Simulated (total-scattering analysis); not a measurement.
# S(Q) of glassy 29SiO₂–50Al₂O₃–21Er₂O₃ (mol %)

Glassy 29SiO₂–50Al₂O₃–21Er₂O₃ (mol %) at 300 K, in a periodic box of 602 atoms; classical molecular dynamics, Morse and Coulomb pair potential with partial charges (Pedone, Malavasi, Menziani, Cormack and Segre, J. Phys. Chem. B 110, 11780 (2006)). The density is 5.79 g/cm³, the mean pressure 14.9 GPa. All curves are averages over 8.0 ps. How it was made: 602 atoms placed at random at 4.13 g/cm³, melted at 4000 K for 8 ps, cooled at 150 K/ps. So fast a quench leaves no time for crystals.

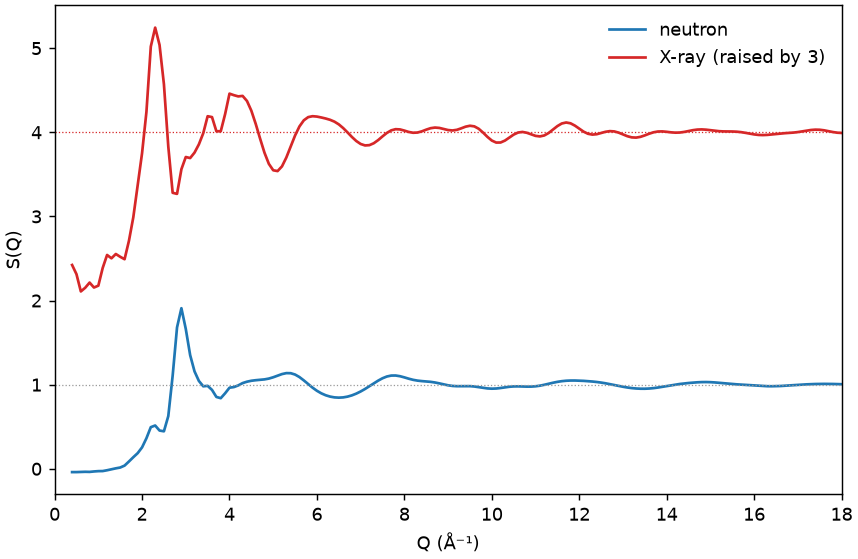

The X-ray curve is highest at Q = 2.29 Å⁻¹ (S ≈ 2.2), the neutron curve at 2.89 Å⁻¹ (S ≈ 1.9). The two differ because they weigh the pairs of atoms differently: Er–Er counts for 18 % with X-rays (at Q = 0, by the numbers of electrons) and 2 % with neutrons, O–O for 10 % and 44 %. A peak at 2.29 Å⁻¹, the first clear one of the X-ray curve, means a repeat length of 2π/2.29 = 2.74 Å. S(Q) may fall below zero in this (Faber–Ziman) form, because a smooth part from the difference between the atoms, ⟨f²⟩ − ⟨f⟩², is taken off first.

Values given without a source come from calculations.

Run time: 76 s on 1 thread of Arm Neoverse V1, shared host (LAMMPS, dynamics of 23946 steps in all, Er58Al136Si39O369, 602 atoms).
